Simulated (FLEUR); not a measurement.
KCl

```xyz
8
Lattice="6.2929 0.0000 0.0000 0.0000 6.2929 0.0000 0.0000 0.0000 6.2929" Properties=species:S:1:pos:R:3 pbc="T T T"
K     0.0000    0.0000    0.0000
K     3.1465    3.1465    0.0000
K     3.1465    0.0000    3.1465
K     0.0000    3.1465    3.1465
Cl    3.1465    0.0000    0.0000
Cl    0.0000    3.1465    0.0000
Cl    0.0000    0.0000    3.1465
Cl    3.1465    3.1465    3.1465
```

Space group Fm-3m.

All numbers below come from FLEUR Kohn-Sham DFT of a periodic cell, PBE, all-electron (FLEUR MaX-R8.1 (patched build s14)).

Q: Predict the electron density between the atoms.

A: K–Cl (3.15 Å): the density is about 0.09 e/Å³ at the midpoint.

Q: Does the calculation make it a metal, or give it a gap?

A: It is gapped, with a Kohn–Sham gap of 5.2 eV on the k-point mesh, an upper bound to the gap of this method.

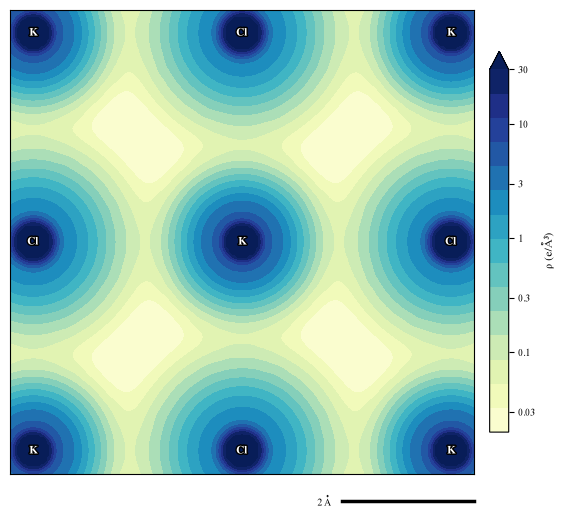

Computed electron density on the (100) plane of the conventional cell. 

Time and hardware: the PBE single point behind this (2 atoms in its input) took 41 s of wall time on one thread of Intel Xeon Platinum 8259CL (Skylake/Cascade Lake). The command was `inpgen -f crystal.txt -profile fastHighL; fleur`. The host was shared with other jobs.
